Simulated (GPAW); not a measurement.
# Cu (P-1) in GPAW: notebook

Aim: see how the results for Cu move with the level of theory and the settings. Levels: PBEsol+D4, PBE. Tasks: relaxation of cell and atoms, single point.

All numbers are computed with GPAW 26.7.0; they aren't measurements. Logs are shortened: lines on timing, memory, paths and dates and some standing lists are left out, and cuts for length are marked. The log counts tension as positive stress, the text compression.

### Step 1. The cell of the first run

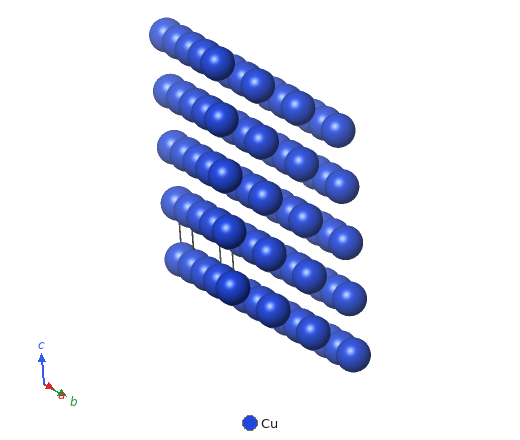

The structure, seen slightly off an axis (copper blue).

This isn't the form of Cu at room conditions, which is fcc.

### Step 2. Relaxation of cell and atoms, PBEsol+D4 (cell sheared at random, sigma 0.01, atoms nudged by 0.01 Å)

File run.py:

```python
from ase.calculators.mixing import SumCalculator
from ase.filters import FrechetCellFilter
from ase.io import read, write
from ase.optimize import BFGS
from dftd4.ase import DFTD4
from gpaw import GPAW, PW, setup_paths

setup_paths.insert(0, '.')

atoms = read('Cu.xyz')

calc = GPAW(mode=PW(600),
            xc='PBEsol',
            kpts={'size': (8, 8, 8), 'gamma': True},
            occupations={'name': 'fermi-dirac', 'width': 0.05},
            nbands=14,
            convergence={'density': 1e-05, 'forces': 0.0001},
            maxiter=150,
            txt='gpaw.txt')
atoms.calc = SumCalculator([calc, DFTD4(method='pbesol')])
opt = BFGS(FrechetCellFilter(atoms), trajectory='relax.traj', logfile='-')
done = opt.run(fmax=0.02, steps=60)
calc.write('gs.gpw')
write('result.traj', atoms)
print('Converged:', done)
print('Cell:', atoms.cell.cellpar().round(4))
print('Volume:', round(atoms.get_volume(), 4))
print(atoms.get_scaled_positions().round(5))
```

File Cu.xyz:

```xyz
1
Lattice="-1.4539857600 1.4643106900 1.3739820400 1.4487133000 -1.4679854000 1.3723068300 1.4251542200 1.4391538600 -1.3778349000" Properties=species:S:1:pos:R:3 pbc="T T T"
Cu     0.0000000000      0.0000000000      0.0000000000
```

Potentials or basis: PAW data sets generated in the run's folder for this functional, pw.

Started as:

```console
$ gpaw-setup -f PBEsol Cu
$ OMP_NUM_THREADS=1 python run.py
```

gpaw.txt:

```text
__  _  _
 | _ |_)|_||  |
 |__||  | ||/\| - 26.7.0

Input parameters:
  mode=PW(ecut=600.0),
  convergence={'density': 1e-05, 'forces': 0.0001},
  kpts=MonkhorstPack(size=(8, 8, 8), gamma=True),
  maxiter=150,
  nbands=14,
  occupations=Occupations(name='fermi-dirac', width=0.05),
  xc=XC(name='PBEsol')

Diagonalizing LCAO Hamiltonian
Converting LCAO to pw mode

       Cu

Atoms  # Å, Bohr magnetons
|   | symbol |        x |        y |        z |    initial magnetic moments |
|---|--------|----------|----------|----------|-----------------------------|
| 0 |     Cu | 0.000000 | 0.000000 | 0.000000 | ( 0.0000,  0.0000,  0.0000) |

Unit cell  # Å
| periodic |         x |         y |         z |  lengths |     angles |
|----------|-----------|-----------|-----------|----------|------------|
|      yes | -1.453986 |  1.464311 |  1.373982 | 2.479134 | 108.632335 |
|      yes |  1.448713 | -1.467985 |  1.372307 | 2.477292 | 107.814216 |
|      yes |  1.425154 |  1.439154 | -1.377835 | 2.449624 | 112.704173 |
[... 117 lines left out ...]
SCF iterations
|iter     | |      energy | eigst |  dens |force |
|---------|-|-------------|-------|-------|------|
|iter:   1| |   -5.215733 | -0.44 |       |      |
|iter:   2| |   -4.812251 | -3.03 | -0.88 |      |
|iter:   3| |   -4.172715 | -1.93 | -0.97 |      |
|iter:   4| |   -4.162393 | -3.92 | -1.83 |      |
|iter:   5| |   -4.154963 | -3.60 | -1.96 |      |
|iter:   6| |   -4.154984 | -6.37 | -3.48 |      |
|iter:   7| |   -4.154985c| -6.15 | -3.61 |      |
|iter:   8| |   -4.154985c| -8.38c| -4.38 |      |
|iter:   9| |   -4.154984c| -8.81c| -4.72 |      |
|iter:  10| |   -4.154984c| -9.67c| -5.72c|      |
|iter:  11| |   -4.154984c|-10.25c| -6.18c| -infc|

Converged in 11 steps
Energy contributions relative to reference atoms: (reference = -44984.480490)

Energy contributions:
  Kinetic:         -13.285104
  Coulomb:          10.696535
  Zero:              0.059169
  External:          0.000000
  Xc:               -1.621616
  Entropy:          -0.007934
  Spinorbit:         0.000000
  ----------------------------
  Free energy:      -4.158951
  Extrapolated:     -4.154984
[... 37 lines left out ...]
Interpolating wave functions to new cell

       Cu

Atoms  # Å, Bohr magnetons
|   | symbol |         x |         y |         z |    initial magnetic moments |
|---|--------|-----------|-----------|-----------|-----------------------------|
| 0 |     Cu | -0.000000 | -0.000000 | -0.000000 | ( 0.0000,  0.0000,  0.0000) |

Unit cell  # Å
| periodic |         x |         y |         z |  lengths |     angles |
|----------|-----------|-----------|-----------|----------|------------|
|      yes | -1.445573 |  1.458118 |  1.369767 | 2.468208 | 108.701342 |
|      yes |  1.440458 | -1.461702 |  1.368152 | 2.466441 | 107.760995 |
|      yes |  1.421440 |  1.437481 | -1.373516 | 2.444052 | 112.601022 |

Number of symmetries: 2
Symmetry operations  # r_c * U_cc + t_c -> r_c
|   | kind |            matrix            |
|---|------|------------------------------|
| 0 |  E   |  1, 0, 0,  0, 1, 0,  0, 0, 1 |
| 1 |  i   | -1, 0, 0,  0,-1, 0,  0, 0,-1 |
[... 174 lines left out ...]
Interpolating wave functions to new cell

       Cu

Atoms  # Å, Bohr magnetons
|   | symbol |         x |         y |         z |    initial magnetic moments |
|---|--------|-----------|-----------|-----------|-----------------------------|
| 0 |     Cu | -0.000000 | -0.000000 | -0.000000 | ( 0.0000,  0.0000,  0.0000) |

Unit cell  # Å
| periodic |         x |         y |         z |  lengths |     angles |
|----------|-----------|-----------|-----------|----------|------------|
|      yes | -1.431131 |  1.449523 |  1.364669 | 2.451852 | 108.879899 |
|      yes |  1.426364 | -1.452886 |  1.363160 | 2.450224 | 107.617533 |
|      yes |  1.416966 |  1.438419 | -1.368165 | 2.438999 | 112.376595 |

Number of symmetries: 2
Symmetry operations  # r_c * U_cc + t_c -> r_c
|   | kind |            matrix            |
|---|------|------------------------------|
| 0 |  E   |  1, 0, 0,  0, 1, 0,  0, 0, 1 |
| 1 |  i   | -1, 0, 0,  0,-1, 0,  0, 0,-1 |
[... 175 lines left out ...]
Interpolating wave functions to new cell

       Cu

Atoms  # Å, Bohr magnetons
|   | symbol |         x |         y |         z |    initial magnetic moments |
|---|--------|-----------|-----------|-----------|-----------------------------|
| 0 |     Cu | -0.000000 | -0.000000 | -0.000000 | ( 0.0000,  0.0000,  0.0000) |

Unit cell  # Å
| periodic |         x |         y |         z |  lengths |     angles |
|----------|-----------|-----------|-----------|----------|------------|
|      yes | -1.426292 |  1.448934 |  1.364540 | 2.448610 | 109.001083 |
|      yes |  1.421710 | -1.452144 |  1.363046 | 2.447014 | 107.505747 |
|      yes |  1.416491 |  1.441899 | -1.367863 | 2.440609 | 112.282264 |

Number of symmetries: 2
Symmetry operations  # r_c * U_cc + t_c -> r_c
|   | kind |            matrix            |
|---|------|------------------------------|
| 0 |  E   |  1, 0, 0,  0, 1, 0,  0, 0, 1 |
| 1 |  i   | -1, 0, 0,  0,-1, 0,  0, 0,-1 |
[... 173 lines left out ...]
Interpolating wave functions to new cell

       Cu

Atoms  # Å, Bohr magnetons
|   | symbol |         x |         y |        z |    initial magnetic moments |
|---|--------|-----------|-----------|----------|-----------------------------|
| 0 |     Cu | -0.000000 | -0.000000 | 0.000000 | ( 0.0000,  0.0000,  0.0000) |

Unit cell  # Å
| periodic |         x |         y |         z |  lengths |     angles |
|----------|-----------|-----------|-----------|----------|------------|
|      yes | -1.310582 |  1.453022 |  1.364068 | 2.385283 | 112.306624 |
|      yes |  1.310866 | -1.451901 |  1.362643 | 2.383943 | 104.224897 |
|      yes |  1.403968 |  1.540870 | -1.362530 | 2.490360 | 110.258056 |

Number of symmetries: 2
Symmetry operations  # r_c * U_cc + t_c -> r_c
|   | kind |            matrix            |
|---|------|------------------------------|
| 0 |  E   |  1, 0, 0,  0, 1, 0,  0, 0, 1 |
| 1 |  i   | -1, 0, 0,  0,-1, 0,  0, 0,-1 |
[... 175 lines left out ...]
Interpolating wave functions to new cell

       Cu

Atoms  # Å, Bohr magnetons
|   | symbol |         x |         y |        z |    initial magnetic moments |
|---|--------|-----------|-----------|----------|-----------------------------|
| 0 |     Cu | -0.000000 | -0.000000 | 0.000000 | ( 0.0000,  0.0000,  0.0000) |

Unit cell  # Å
| periodic |         x |         y |         z |  lengths |     angles |
|----------|-----------|-----------|-----------|----------|------------|
|      yes | -1.377957 |  1.454972 |  1.366683 | 2.425599 | 110.505549 |
|      yes |  1.375522 | -1.456423 |  1.365372 | 2.424350 | 106.040061 |
|      yes |  1.410345 |  1.485947 | -1.368031 | 2.463457 | 111.429063 |

Number of symmetries: 2
Symmetry operations  # r_c * U_cc + t_c -> r_c
|   | kind |            matrix            |
|---|------|------------------------------|
| 0 |  E   |  1, 0, 0,  0, 1, 0,  0, 0, 1 |
| 1 |  i   | -1, 0, 0,  0,-1, 0,  0, 0,-1 |
[... 175 lines left out ...]
Interpolating wave functions to new cell

       Cu

Atoms  # Å, Bohr magnetons
|   | symbol |         x |         y |        z |    initial magnetic moments |
|---|--------|-----------|-----------|----------|-----------------------------|
| 0 |     Cu | -0.000000 | -0.000000 | 0.000000 | ( 0.0000,  0.0000,  0.0000) |

Unit cell  # Å
| periodic |         x |         y |         z |  lengths |     angles |
|----------|-----------|-----------|-----------|----------|------------|
|      yes | -1.354963 |  1.462722 |  1.367437 | 2.417719 | 111.329394 |
|      yes |  1.353689 | -1.463317 |  1.366323 | 2.416735 | 105.192163 |
|      yes |  1.404804 |  1.508480 | -1.367822 | 2.473848 | 111.129510 |

Number of symmetries: 2
Symmetry operations  # r_c * U_cc + t_c -> r_c
|   | kind |            matrix            |
|---|------|------------------------------|
| 0 |  E   |  1, 0, 0,  0, 1, 0,  0, 0, 1 |
| 1 |  i   | -1, 0, 0,  0,-1, 0,  0, 0,-1 |
[... 502 lines left out ...]
SCF iterations
|iter     | |      energy | eigst |  dens |force |
|---------|-|-------------|-------|-------|------|
|iter:   1| |   -4.171603 | -1.32 |       |      |
|iter:   2| |   -4.171516 | -5.19 | -2.38 |      |
|iter:   3| |   -4.170780c| -4.65 | -2.41 |      |
|iter:   4| |   -4.170734c| -5.59 | -2.99 |      |
|iter:   5| |   -4.170732c| -7.26 | -3.76 |      |
|iter:   6| |   -4.170733c| -8.07c| -4.06 |      |
|iter:   7| |   -4.170733c| -8.10c| -4.82 |      |
|iter:   8| |   -4.170733c| -9.16c| -5.73c|      |
|iter:   9| |   -4.170733c|-10.10c| -6.39c| -infc|

Converged in 9 steps
Energy contributions relative to reference atoms: (reference = -44984.480490)

Energy contributions:
  Kinetic:         -12.662445
  Coulomb:          10.204233
  Zero:              0.060578
  External:          0.000000
  Xc:               -1.771374
  Entropy:          -0.003450
  Spinorbit:         0.000000
  ----------------------------
  Free energy:      -4.172458
  Extrapolated:     -4.170733
[... 625 lines left out ...]
Interpolating wave functions to new cell

       Cu

Atoms  # Å, Bohr magnetons
|   | symbol |         x |        y |        z |    initial magnetic moments |
|---|--------|-----------|----------|----------|-----------------------------|
| 0 |     Cu | -0.000000 | 0.000000 | 0.000000 | ( 0.0000,  0.0000,  0.0000) |

Unit cell  # Å
| periodic |         x |         y |         z |  lengths |     angles |
|----------|-----------|-----------|-----------|----------|------------|
|      yes | -1.269849 |  1.809052 |  1.232791 | 2.530802 | 119.446739 |
|      yes |  1.269625 | -1.810397 |  1.231617 | 2.531080 |  89.913880 |
|      yes |  1.241009 |  1.716032 | -1.232307 | 2.450193 | 121.731714 |

Number of symmetries: 2
Symmetry operations  # r_c * U_cc + t_c -> r_c
|   | kind |            matrix            |
|---|------|------------------------------|
| 0 |  E   |  1, 0, 0,  0, 1, 0,  0, 0, 1 |
| 1 |  i   | -1, 0, 0,  0,-1, 0,  0, 0,-1 |
[... 934 lines left out ...]
|          2 |         5.035 |     2.000 |
|          3 |         5.549 |     2.000 |
|          4 |         5.777 |     2.000 |
|          5 |         6.487 |     2.000 |
|          6 |        31.040 |     0.000 |
|          7 |        31.690 |     0.000 |
|          8 |        33.907 |     0.000 |
|          9 |        34.442 |     0.000 |
|         10 |        35.570 |     0.000 |
|         11 |        36.120 |     0.000 |
|         12 |        36.356 |     0.000 |
|         13 |        37.747 |     0.000 |

No gap
No difference between direct/indirect transitions

Stress tensor  # eV/Ang^3
|         x |        y |         z |
|-----------|----------|-----------|
| -0.024562 | 0.008514 |  0.000993 |
|  0.008514 | 0.088416 |  0.000192 |
|  0.000993 | 0.000192 | -0.157290 |

Forces  # eV/Ang
|       x |       y |       z |
|---------|---------|---------|
| 0.00000 | 0.00000 | 0.00000 |  # Cu   0

Interpolating wave functions to new cell
[... 575 lines left out ...]
Stress tensor  # eV/Ang^3
|         x |         y |         z |
|-----------|-----------|-----------|
| -0.026373 |  0.000463 |  0.000040 |
|  0.000463 | -0.026857 |  0.000164 |
|  0.000040 |  0.000164 | -0.026935 |

Forces  # eV/Ang
|       x |       y |       z |
|---------|---------|---------|
| 0.00000 | 0.00000 | 0.00000 |  # Cu   0

# Writing to gs.gpw (mode='')
```

Run time: 6.7 min. Hardware: 1 thread of Arm Neoverse V2, shared host; peak memory 0.29 GiB.

Results:

- Free energy: -4.5355 eV
- Relaxed volume: 11.23 Å³/atom
- Relaxed cell: a = 2.513 Å, b = 2.512 Å, c = 2.514 Å, α = 119.94°, β = 90.04°, γ = 119.97°
- Space group after relaxing (to 0.05 Å): Fm-3m (No. 225)
- Energy gained by relaxing: 44.5 meV/atom
- Ionic steps: 20
- Pressure after relaxing: 0.0 GPa
- Band gap on the k mesh: none (metal or under the smearing width)
- Dispersion energy per atom: -0.339 eV

Step by step:
| step | energy change (eV) | largest force (eV/Å) | pressure (GPa) | volume (Å³) |
| --- | --- | --- | --- | --- |
| 1 | 0.0000 | 0.0000 | -3.23 | 11.46 |
| 2 | -0.0020 | 0.0000 | -1.64 | 11.34 |
| 3 | -0.0030 | 0.0000 | 0.53 | 11.20 |
| 4 | -0.0033 | 0.0000 | 0.69 | 11.19 |
| 5 | -0.0075 | 0.0000 | 3.21 | 11.07 |
| 6 | -0.0088 | 0.0000 | 0.71 | 11.19 |
| 7 | -0.0119 | 0.0000 | 0.63 | 11.20 |
| 8 | -0.0172 | 0.0000 | 0.23 | 11.25 |
| 9 | -0.0209 | 0.0000 | -0.25 | 11.26 |
| 10 | -0.0274 | 0.0000 | -0.61 | 11.28 |
| 11 | -0.0338 | 0.0000 | -0.62 | 11.28 |
| 12 | -0.0346 | 0.0000 | -0.20 | 11.25 |
| 13 | -0.0334 | 0.0000 | 5.66 | 10.90 |
| 14 | -0.0400 | 0.0000 | 1.58 | 11.13 |
| 15 | -0.0408 | 0.0000 | 1.16 | 11.15 |
| 16 | -0.0436 | 0.0000 | -0.01 | 11.23 |
| 17 | 0.1056 | 0.0000 | 0.87 | 11.55 |
| 18 | -0.0443 | 0.0000 | -0.46 | 11.26 |
| 19 | -0.0444 | 0.0000 | -0.36 | 11.25 |
| 20 | -0.0445 | 0.0000 | -0.04 | 11.23 |

Final structure:
```
CELL_PARAMETERS angstrom
-1.23958 1.78735 1.25765
1.24018 -1.78764 1.25597
1.27510 1.76553 -1.25580
ATOMIC_POSITIONS crystal
Cu 0.00000 0.00000 0.00000
```

Levels at points of the mesh, in eV from the Fermi level:
```tsv
k point	band 4	band 5	band 6	band 7	band 8	band 9
(0.00, 0.00, 0.00)	-3.12	-2.23	-2.23	23.55	26.24	26.29
(0.00, 0.00, 0.50)	-1.61	-1.61	-1.17	4.06	21.90	23.01
(0.00, 0.50, 0.00)	-1.46	-1.45	1.44	7.52	13.54	13.57
(0.00, 0.50, 0.50)	-1.61	-1.61	-1.16	4.08	21.87	22.96
(0.50, 0.00, 0.00)	-1.61	-1.61	-1.16	4.08	21.88	22.98
(0.50, 0.00, 0.50)	-1.46	-1.45	1.45	7.53	13.52	13.57
(0.50, 0.50, 0.00)	-1.61	-1.61	-1.16	4.08	21.87	22.98
(0.50, 0.50, 0.50)	-1.46	-1.45	1.47	7.55	13.51	13.54
```

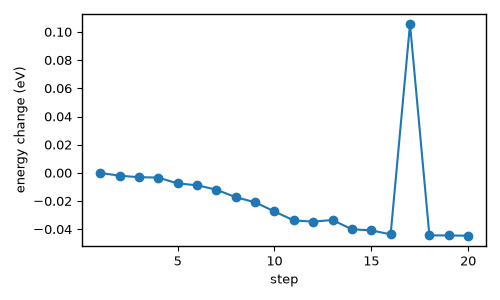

Energy along the run.

Caveat: the k mesh is coarse (spacing up to 0.40 Å⁻¹), so the values aren't converged; with these Cu and Au data sets, volumes or pressures lay over 1.5 % or 2 GPa off other programs in two to four cells of ten; the real-space grid changes only in steps as the cell moves; pairwise dispersion overbinds metals, which lowers pressure and volume.

### Step 3. Single point, PBE (strain = 0.02; cell sheared at random, sigma 0.01, atoms nudged by 0.01 Å)

File run.py:

```python
from ase import Atoms
from ase.dft.bandgap import bandgap
from ase.io import write
from ase.units import GPa
from gpaw import GPAW, PW

atoms = Atoms(['Cu'],
              cell=[[-1.4393426531, 1.4497708324, 1.37398204],
                    [1.434033446, -1.453498267, 1.37230683],
                    [1.4395457586, 1.4534054022, -1.3778349]],
              scaled_positions=[[0.0, 0.0, 0.0]],
              pbc=True)

calc = GPAW(mode=PW(600),
            xc='PBE',
            kpts={'size': (13, 13, 13), 'gamma': True},
            occupations={'name': 'fermi-dirac', 'width': 0.05},
            nbands=14,
            convergence={'density': 1e-05, 'energy': 1e-05},
            maxiter=150,
            txt='gpaw.txt')
atoms.calc = calc
energy = atoms.get_potential_energy()
forces = atoms.get_forces()
stress = atoms.get_stress()
calc.write('gs.gpw')
write('result.traj', atoms)
print(f'Energy: {energy:.6f} eV')
print('Forces (eV/A):')
print(forces.round(4))
print('Stress (GPa):', (stress / GPa).round(3))
print('Fermi level:', round(calc.get_fermi_level(), 4), 'eV')
print(f'Gap: {bandgap(calc)[0]:.4f} eV, direct: {bandgap(calc, direct=True)[0]:.4f} eV')
```

Potentials or basis: GPAW PAW data sets (gpaw-data 1.2.1), pw.

Started as:

```console
$ OMP_NUM_THREADS=1 python run.py
```

It took 79 s on 1 thread of Arm Neoverse V2, shared host; peak memory 0.29 GiB.

Results (log left out):

```yaml
Free_energy: -3.6269 eV
Pressure: 9.0 GPa
Band_gap_on_the_k_mesh: none (metal or under the smearing width)
```

Stress tensor (GPa, compression positive):
```
8.53 0.00 0.43
0.00 9.36 0.32
0.43 0.32 8.99
```

Levels at points of the mesh, in eV from the Fermi level:
| k point | band 2 | band 3 | band 4 | band 5 | band 6 | band 7 | band 8 | band 9 | band 10 |
| --- | --- | --- | --- | --- | --- | --- | --- | --- | --- |
| (0.00, 0.00, 0.00) | -3.27 | -3.07 | -3.04 | -2.21 | -1.98 | 25.22 | 25.37 | 26.67 | 28.90 |

Caveat: with these Cu and Au data sets, volumes or pressures lay over 1.5 % or 2 GPa off other programs in two to four cells of ten; the density grid can change from cell to cell, which puts small steps into energies and stress.
